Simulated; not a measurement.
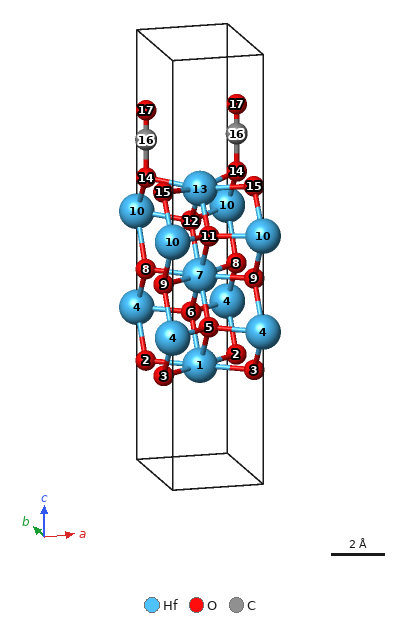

*The input geometry (ball-and-stick view of the cell of the calculation, with the vacuum cut short, seen slightly off an axis; atoms are numbered from 1 in the order of the input). An atom can appear more than once, as a periodic image.*

Hf₅CO₁₁: geometry relaxation (part 1 of 4)

Hf₅CO₁₁ (slab, 17 atoms in the cell), computed with DFT PBEsol, scalar-relativistic, plane waves, PAW, no spin polarisation.

The structure derives from an entry of the Crystallography Open Database. The input holds or restrains some coordinates. Forces given for the steps count only the free coordinates. It belongs to a series of runs on one base structure; here: CO put at a top O site. Figures and captions count atoms from 1; the log counts them from 0 in places.

The program's output
```
Engine: dft, x86_64-unknown-linux-gnu
Pseudopotentials: kind: paw
Pseudopotential: Hf, paw, valence charge 26, recommended cutoff 420 eV (normal), Hf.paw
Pseudopotential: O, paw, valence charge 6, recommended cutoff 420 eV (normal), O.paw
Pseudopotential: C, paw, valence charge 4, recommended cutoff 420 eV (normal), C.paw
Functional definition: PBEsol
  exchange = pbesol_x
  correlation = pbesol_c
Crystal: 17 atoms, lattice volume = 490.810 Å³
Basis set: ecut = 420 eV, 9573 PW (Γ), exchange–correlation on 48×72×384 points (8 copies of the dense FFT grid, shifted against one another)
Bands: 120, of which v1, the nominal top of the filled ones, is band 100 counted from 1 (99 counted from 0)
Symmetry: 2 space group operations
Space group: Pm (ITA 6), of the structure as read, at distance tolerance 7.9e-5 Å
k-points: 15 of 40 (time reversal used)
Non-local potential: Hf, projectors of the file, l = 0: 3, l = 1: 2, l = 2: 2, l = 3: 3
Non-local potential: O, projectors of the file, l = 0: 2, l = 1: 2, l = 2: 1
Non-local potential: C, projectors of the file, l = 0: 2, l = 1: 2, l = 2: 1
PAW form: soft (Blöchl's): semilocal exchange-correlation on the pseudo side does not see the compensation charge
PAW frozen core: Hf, regenerated for the run's functional, and the local potential with it (the file was generated under x = pbe(κ = 0.804, μ = 0.2195149727645171), c = pbe(β = 0.06672455060314922))
PAW frozen core: O, regenerated for the run's functional, and the local potential with it (the file was generated under x = pbe(κ = 0.804, μ = 0.2195149727645171), c = pbe(β = 0.06672455060314922))
PAW frozen core: C, regenerated for the run's functional, and the local potential with it (the file was generated under x = pbe(κ = 0.804, μ = 0.2195149727645171), c = pbe(β = 0.06672455060314922))
PAW one-centre angular grid: Hf, 590 points (default); XC on 64 Gauss nodes
PAW one-centre angular grid: O, 110 points (default); XC on 64 Gauss nodes
PAW one-centre angular grid: C, 110 points (default); XC on 64 Gauss nodes
Initial density: superposition of atomic densities (neutral atoms: chi_scale 0, normalization atom), corrected by the library's trained network
Initial wavefunctions: pseudopotential atomic-orbital guess
Functional: x = pbesol(κ = 0.804, μ = 0.12345679012345678), c = pbesol(β = 0.046)
SCF iter   1: F=—  HF=-84422.536354 eV  |F-HF|=—  |Δ(HF+E_count)|=         —  Δρ=1.29e-2  dr2=1.02e0  ethr=1.77e-3  p=-0.180 e·Å  D=-6.64e-2 V/Å  ΔV_dip=1.81 eV  dr2_dipole=5.80e-2  V_vac-E_F(+/−)=4.48/2.67 eV  ⟨swp⟩=7.0  Hψ=7249  notcnv=0  defer=54
efield: sawtooth ramp at fractional position 0.9711 (placed from the atoms, in the widest stretch of the axis that holds none; the zero of the levels goes with the place), width 0.0400; the density the first Hamiltonian is built on has a dipole p = -0.180 e·Å; the dipole correction subtracts the counter field D = -6.64e-2 V/Å, which shifts the + side's vacuum level by +1.81 eV against the − side's; the planar-averaged density in the ramp window peaks in size at 9.6e-6 e/Å³
preconditioner: auto → Resta (q_TF=auto, 2.349 Å⁻¹)  ε∞=2.8  [insulator: Δε(μ)=0.172 eV  Ē_g=17.053 eV  σ=0.050 eV  W_gap=0.98  n_scr=116 (ndim 8)  ℏωp=23.1 eV  f_vac=0.601  D(μ)=0.08/eV (n_scr^D=0)  ε∞_Penn≈2.8  vacuum switching on, ρ_ref=2.1e-2 e/Å³]
SCF iter   2: F=—  HF=-84422.385318 eV  |F-HF|=—  |Δ(HF+E_count)|=   1.51e-1  Δρ=6.76e-3  dr2=2.49e0  ethr=5.12e-4  p=-0.292 e·Å  D=-1.08e-1 V/Å  ΔV_dip=2.94 eV  dr2_dipole=1.57e0  V_vac-E_F(+/−)=4.80/1.85 eV  ⟨swp⟩=3.0  Hψ=3459  notcnv=0  defer=187  recentre
preconditioner: auto → LDOS  [insulator: Δε(μ)=0.087 eV  Ē_g=17.048 eV  σ=0.050 eV  W_gap=0.58  n_scr=116 (ndim 8)  ℏωp=23.1 eV  f_vac=0.600  D(μ)=4.88/eV (n_scr^D=20)  ε∞_Penn≈2.8  β→1.0]
SCF iter   3: F=—  HF=-84422.351978 eV  |F-HF|=—  |Δ(HF+E_count)|=   3.33e-2  Δρ=4.67e-3  dr2=2.32e-1  ethr=5.12e-4  p=-0.212 e·Å  D=-7.82e-2 V/Å  ΔV_dip=2.13 eV  dr2_dipole=5.24e-2  V_vac-E_F(+/−)=4.54/2.41 eV  ⟨swp⟩=2.6  Hψ=3777  notcnv=0  defer=193
SCF iter   4: F=—  HF=-84422.325260 eV  |F-HF|=—  |Δ(HF+E_count)|=   2.67e-2  Δρ=3.10e-3  dr2=9.86e-2  ethr=1.16e-4  p=-0.236 e·Å  D=-8.70e-2 V/Å  ΔV_dip=2.37 eV  dr2_dipole=3.26e-2  V_vac-E_F(+/−)=4.57/2.20 eV  ⟨swp⟩=2.3  Hψ=2937  notcnv=0  defer=206
SCF iter   5: F=—  HF=-84422.314139 eV  |F-HF|=—  |Δ(HF+E_count)|=   1.11e-2  Δρ=1.02e-3  dr2=3.09e-2  ethr=4.93e-5  p=-0.246 e·Å  D=-9.08e-2 V/Å  ΔV_dip=2.48 eV  dr2_dipole=1.66e-2  V_vac-E_F(+/−)=4.59/2.11 eV  ⟨swp⟩=2.2  Hψ=2802  notcnv=0  defer=206
SCF iter   6: F=—  HF=-84422.312900 eV  |F-HF|=—  |Δ(HF+E_count)|=   1.24e-3  Δρ=4.44e-4  dr2=4.65e-3  ethr=1.55e-5  p=-0.253 e·Å  D=-9.33e-2 V/Å  ΔV_dip=2.54 eV  dr2_dipole=2.45e-3  V_vac-E_F(+/−)=4.60/2.05 eV  ⟨swp⟩=2.1  Hψ=2023  notcnv=0  defer=201
SCF iter   7: F=—  HF=-84422.312891 eV  |F-HF|=—  |Δ(HF+E_count)|=   9.05e-6  Δρ=1.68e-4  dr2=1.46e-4  ethr=2.33e-6  p=-0.256 e·Å  D=-9.45e-2 V/Å  ΔV_dip=2.58 eV  dr2_dipole=1.14e-7  V_vac-E_F(+/−)=4.60/2.02 eV  ⟨swp⟩=2.0  Hψ=2119  notcnv=0  defer=204
SCF iter   8: F=—  HF=-84422.312929 eV  |F-HF|=—  |Δ(HF+E_count)|=   3.77e-5  Δρ=9.55e-5  dr2=5.01e-5  ethr=7.32e-8  p=-0.257 e·Å  D=-9.46e-2 V/Å  ΔV_dip=2.58 eV  dr2_dipole=3.82e-6  V_vac-E_F(+/−)=4.60/2.01 eV  ⟨swp⟩=3.0  Hψ=2992  notcnv=0  defer=204
SCF iter   9: F=—  HF=-84422.312951 eV  |F-HF|=—  |Δ(HF+E_count)|=   2.19e-5  Δρ=4.65e-5  dr2=4.19e-5  ethr=1.12e-8  p=-0.257 e·Å  D=-9.47e-2 V/Å  ΔV_dip=2.58 eV  dr2_dipole=2.66e-5  V_vac-E_F(+/−)=4.59/2.01 eV  ⟨swp⟩=24.7  Hψ=22544  notcnv=0
SCF iter  10: F=-84422.312934 eV  HF=-84422.312952 eV  |F-HF|=1.79e-5  |Δ(HF+E_count)|=   6.43e-7  Δρ=2.58e-5  dr2=1.40e-5  ethr=1.12e-8  p=-0.257 e·Å  D=-9.48e-2 V/Å  ΔV_dip=2.59 eV  dr2_dipole=9.55e-6  V_vac-E_F(+/−)=4.60/2.01 eV  ⟨swp⟩=14.3  Hψ=17651  notcnv=0
SCF 1 converged in 10 iterations: F = -84422.312934 eV  dr2 = 1.40e-5
  greatest PAW one-centre occupation: 0.999 electrons in one spin orbital (limit 2), on the Hf atom at site 3 (counted from 0), in its partial waves of l = 3
relax step   1: F+E_penalty+E_count = -84422.31293359 eV  Δ(F+E_penalty+E_count) = +0.000e0 eV  max|allowed force component| = 2.330e0 eV/Å  Δτ_max = 0.0000 Å  (10 SCF iters, dr2 threshold 2.25e-5 eV, accepted)
Initial density: handed on by an earlier stage of this run
Initial wavefunctions: those handed on with the density
iter 1 solved again at ethr=2.76e-4 eV; its pass at ethr=3.10e-3 eV (dr2=5.53e-1 eV) is discarded
SCF iter   1: F=—  HF=-84423.144637 eV  |F-HF|=—  |Δ(HF+E_count)|=         —  Δρ=1.17e-2  dr2=5.56e-1  ethr=2.76e-4  p=-0.257 e·Å  D=-9.48e-2 V/Å  ΔV_dip=2.59 eV  dr2_dipole=3.11e-2  V_vac-E_F(+/−)=4.56/1.97 eV  ⟨swp⟩=2.1  Hψ=6650  notcnv=0  defer=176
efield: sawtooth ramp at fractional position 0.9711 (handed on by an earlier solve), width 0.0400; the density the first Hamiltonian is built on has a dipole p = -0.257 e·Å; the dipole correction subtracts the counter field D = -9.48e-2 V/Å, which shifts the + side's vacuum level by +2.59 eV against the − side's; the planar-averaged density in the ramp window peaks in size at 7.7e-6 e/Å³
preconditioner: auto → LDOS  [insulator: Δε(μ)=0.083 eV  Ē_g=17.036 eV  σ=0.050 eV  W_gap=0.69  n_scr=116 (ndim 8)  ℏωp=23.1 eV  f_vac=0.597  D(μ)=2.22/eV (n_scr^D=6)  ε∞_Penn≈2.8  β→1.0]
SCF iter   2: F=—  HF=-84423.118594 eV  |F-HF|=—  |Δ(HF+E_count)|=   2.60e-2  Δρ=8.39e-3  dr2=5.36e-1  ethr=2.76e-4  p=-0.278 e·Å  D=-1.03e-1 V/Å  ΔV_dip=2.80 eV  dr2_dipole=3.36e-2  V_vac-E_F(+/−)=4.86/2.06 eV  ⟨swp⟩=3.9  Hψ=4034  notcnv=0  defer=180
SCF iter   3: F=—  HF=-84423.036467 eV  |F-HF|=—  |Δ(HF+E_count)|=   8.21e-2  Δρ=3.21e-3  dr2=7.74e-2  ethr=2.68e-4  p=-0.269 e·Å  D=-9.92e-2 V/Å  ΔV_dip=2.71 eV  dr2_dipole=3.02e-3  V_vac-E_F(+/−)=4.79/2.08 eV  ⟨swp⟩=3.0  Hψ=3524  notcnv=0  defer=193
SCF iter   4: F=—  HF=-84423.024959 eV  |F-HF|=—  |Δ(HF+E_count)|=   1.15e-2  Δρ=1.22e-3  dr2=1.52e-2  ethr=3.87e-5  p=-0.268 e·Å  D=-9.87e-2 V/Å  ΔV_dip=2.69 eV  dr2_dipole=5.58e-3  V_vac-E_F(+/−)=4.80/2.11 eV  ⟨swp⟩=2.1  Hψ=2947  notcnv=0  defer=193
SCF iter   5: F=—  HF=-84423.023589 eV  |F-HF|=—  |Δ(HF+E_count)|=   1.37e-3  Δρ=4.69e-4  dr2=5.19e-3  ethr=7.61e-6  p=-0.265 e·Å  D=-9.78e-2 V/Å  ΔV_dip=2.67 eV  dr2_dipole=2.94e-3  V_vac-E_F(+/−)=4.79/2.13 eV  ⟨swp⟩=2.9  Hψ=2888  notcnv=0  defer=193
SCF iter   6: F=—  HF=-84423.023786 eV  |F-HF|=—  |Δ(HF+E_count)|=   1.97e-4  Δρ=5.44e-4  dr2=3.00e-3  ethr=2.60e-6  p=-0.261 e·Å  D=-9.63e-2 V/Å  ΔV_dip=2.63 eV  dr2_dipole=1.41e-3  V_vac-E_F(+/−)=4.79/2.16 eV  ⟨swp⟩=2.3  Hψ=2715  notcnv=0  defer=193
SCF iter   7: F=—  HF=-84423.023507 eV  |F-HF|=—  |Δ(HF+E_count)|=   2.79e-4  Δρ=1.81e-4  dr2=6.71e-4  ethr=1.50e-6  p=-0.257 e·Å  D=-9.47e-2 V/Å  ΔV_dip=2.58 eV  dr2_dipole=4.52e-4  V_vac-E_F(+/−)=4.78/2.20 eV  ⟨swp⟩=2.0  Hψ=2726  notcnv=0  defer=193
SCF iter   8: F=—  HF=-84423.023464 eV  |F-HF|=—  |Δ(HF+E_count)|=   4.29e-5  Δρ=1.12e-4  dr2=1.24e-4  ethr=3.36e-7  p=-0.254 e·Å  D=-9.36e-2 V/Å  ΔV_dip=2.55 eV  dr2_dipole=7.60e-5  V_vac-E_F(+/−)=4.78/2.23 eV  ⟨swp⟩=2.4  Hψ=2684  notcnv=0  defer=193
SCF iter   9: F=-84423.023499 eV  HF=-84423.023485 eV  |F-HF|=1.35e-5  |Δ(HF+E_count)|=   2.08e-5  Δρ=5.90e-5  dr2=1.70e-5  ethr=5.00e-8  p=-0.252 e·Å  D=-9.28e-2 V/Å  ΔV_dip=2.53 eV  dr2_dipole=6.03e-8  V_vac-E_F(+/−)=4.78/2.24 eV  ⟨swp⟩=23.3  Hψ=21580  notcnv=0
SCF 2 converged in 9 iterations: F = -84423.023499 eV  dr2 = 1.70e-5
relax step   2: F+E_penalty+E_count = -84423.02349872 eV  Δ(F+E_penalty+E_count) = -7.106e-1 eV  max|allowed force component| = 3.891e0 eV/Å  Δτ_max = 0.1473 Å  (9 SCF iters, dr2 threshold 1.00e-4 eV, accepted)
[... from here on the SCF iterations and repeated set-up lines of each step are left out, up to the last step ...]
SCF 3 converged in 10 iterations: F = -84423.894475 eV  dr2 = 3.15e-5
relax step   3: F+E_penalty+E_count = -84423.89447464 eV  Δ(F+E_penalty+E_count) = -8.710e-1 eV  max|allowed force component| = 5.591e0 eV/Å  Δτ_max = 0.1949 Å  (10 SCF iters, dr2 threshold 1.00e-4 eV, accepted)
SCF 4 converged in 11 iterations: F = -84425.140244 eV  dr2 = 9.32e-6
relax step   4: F+E_penalty+E_count = -84425.14024398 eV  Δ(F+E_penalty+E_count) = -1.246e0 eV  max|allowed force component| = 2.894e0 eV/Å  Δτ_max = 0.2000 Å  (11 SCF iters, dr2 threshold 1.00e-4 eV, accepted)
SCF 5 converged in 7 iterations: F = -84425.612019 eV  dr2 = 4.40e-6
relax step   5: F+E_penalty+E_count = -84425.61201852 eV  Δ(F+E_penalty+E_count) = -4.718e-1 eV  max|allowed force component| = 1.983e0 eV/Å  Δτ_max = 0.1947 Å  (7 SCF iters, dr2 threshold 1.00e-4 eV, accepted)
SCF 6 converged in 6 iterations: F = -84425.715944 eV  dr2 = 1.86e-5
relax step   6: F+E_penalty+E_count = -84425.71594364 eV  Δ(F+E_penalty+E_count) = -1.039e-1 eV  max|allowed force component| = 1.448e0 eV/Å  Δτ_max = 0.1944 Å  (6 SCF iters, dr2 threshold 1.00e-4 eV, accepted)
SCF 7 converged in 6 iterations: F = -84425.819641 eV  dr2 = 1.21e-5
relax step   7: F+E_penalty+E_count = -84425.81964081 eV  Δ(F+E_penalty+E_count) = -1.037e-1 eV  max|allowed force component| = 1.548e0 eV/Å  Δτ_max = 0.1839 Å  (6 SCF iters, dr2 threshold 1.00e-4 eV, accepted)
SCF 8 converged in 7 iterations: F = -84426.013550 eV  dr2 = 3.72e-6
relax step   8: F+E_penalty+E_count = -84426.01354980 eV  Δ(F+E_penalty+E_count) = -1.939e-1 eV  max|allowed force component| = 2.193e0 eV/Å  Δτ_max = 0.1903 Å  (7 SCF iters, dr2 threshold 1.00e-4 eV, accepted)
SCF 9 converged in 7 iterations: F = -84426.266506 eV  dr2 = 3.79e-6
relax step   9: F+E_penalty+E_count = -84426.26650557 eV  Δ(F+E_penalty+E_count) = -2.530e-1 eV  max|allowed force component| = 1.970e0 eV/Å  Δτ_max = 0.1944 Å  (7 SCF iters, dr2 threshold 1.00e-4 eV, accepted)
SCF 10 converged in 6 iterations: F = -84426.477633 eV  dr2 = 4.16e-5
relax step  10: F+E_penalty+E_count = -84426.47763310 eV  Δ(F+E_penalty+E_count) = -2.111e-1 eV  max|allowed force component| = 1.011e0 eV/Å  Δτ_max = 0.2000 Å  (6 SCF iters, dr2 threshold 1.00e-4 eV, accepted)
SCF 11 converged in 7 iterations: F = -84426.600578 eV  dr2 = 1.21e-6
relax step  11: F+E_penalty+E_count = -84426.60057765 eV  Δ(F+E_penalty+E_count) = -1.229e-1 eV  max|allowed force component| = 6.574e-1 eV/Å  Δτ_max = 0.2000 Å  (7 SCF iters, dr2 threshold 1.00e-4 eV, accepted)
SCF 12 converged in 6 iterations: F = -84426.662803 eV  dr2 = 1.99e-5
relax step  12: F+E_penalty+E_count = -84426.66280310 eV  Δ(F+E_penalty+E_count) = -6.223e-2 eV  max|allowed force component| = 8.448e-1 eV/Å  Δτ_max = 0.1924 Å  (6 SCF iters, dr2 threshold 1.00e-4 eV, accepted)
SCF 13 converged in 6 iterations: F = -84426.610418 eV  dr2 = 2.35e-5
relax step  13: F+E_penalty+E_count = -84426.61041835 eV  Δ(F+E_penalty+E_count) = +5.238e-2 eV  max|allowed force component| = 3.770e0 eV/Å  Δτ_max = 0.1992 Å  (6 SCF iters, dr2 threshold 1.00e-4 eV, rejected (line search))
SCF 14 converged in 9 iterations: F = -84426.690129 eV  dr2 = 1.46e-8
relax step  14: F+E_penalty+E_count = -84426.69012868 eV  Δ(F+E_penalty+E_count) = -2.733e-2 eV  max|allowed force component| = 1.807e-1 eV/Å  Δτ_max = 0.0970 Å  (9 SCF iters, accepted)
SCF 15 converged in 7 iterations: F = -84426.703540 eV  dr2 = 3.69e-7
relax step  15: F+E_penalty+E_count = -84426.70353965 eV  Δ(F+E_penalty+E_count) = -1.341e-2 eV  max|allowed force component| = 1.054e-1 eV/Å  Δτ_max = 0.1000 Å  (7 SCF iters, dr2 threshold 2.04e-6 eV, accepted)
SCF 16 converged in 11 iterations: F = -84426.715525 eV  dr2 = 6.86e-10
relax step  16: F+E_penalty+E_count = -84426.71552454 eV  Δ(F+E_penalty+E_count) = -1.198e-2 eV  max|allowed force component| = 1.975e-1 eV/Å  Δτ_max = 0.1500 Å  (11 SCF iters, accepted)
SCF 17 converged in 7 iterations: F = -84426.722412 eV  dr2 = 1.85e-6
relax step  17: F+E_penalty+E_count = -84426.72241195 eV  Δ(F+E_penalty+E_count) = -6.887e-3 eV  max|allowed force component| = 2.507e-1 eV/Å  Δτ_max = 0.1951 Å  (7 SCF iters, dr2 threshold 1.33e-5 eV, accepted)
SCF 18 converged in 5 iterations: F = -84426.724576 eV  dr2 = 4.31e-6
relax step  18: F+E_penalty+E_count = -84426.72457572 eV  Δ(F+E_penalty+E_count) = -2.164e-3 eV  max|allowed force component| = 1.197e-1 eV/Å  Δτ_max = 0.0546 Å  (5 SCF iters, dr2 threshold 6.28e-5 eV, accepted)
SCF 19 converged in 7 iterations: F = -84426.726612 eV  dr2 = 3.06e-7
relax step  19: F+E_penalty+E_count = -84426.72661157 eV  Δ(F+E_penalty+E_count) = -2.036e-3 eV  max|allowed force component| = 7.870e-2 eV/Å  Δτ_max = 0.0765 Å  (7 SCF iters, dr2 threshold 3.27e-6 eV, accepted)
SCF 20 converged in 7 iterations: F = -84426.728268 eV  dr2 = 3.68e-7
relax step  20: F+E_penalty+E_count = -84426.72826788 eV  Δ(F+E_penalty+E_count) = -1.656e-3 eV  max|allowed force component| = 3.786e-2 eV/Å  Δτ_max = 0.1012 Å  (7 SCF iters, dr2 threshold 1.41e-6 eV, accepted)
```

The PBEsol relaxation behind this (17 atoms in its input) took 10 min on 2 threads of AMD EPYC 9R45 (Zen 5), with a peak memory of 1.4 GiB. Command: `dft run input.yaml --threads 2 --pin off --max-ram 5120MiB --backend cpu --events-out ev --progress --plain --runs-dir out`. The host was shared, so the time is rough. The program was a development build.
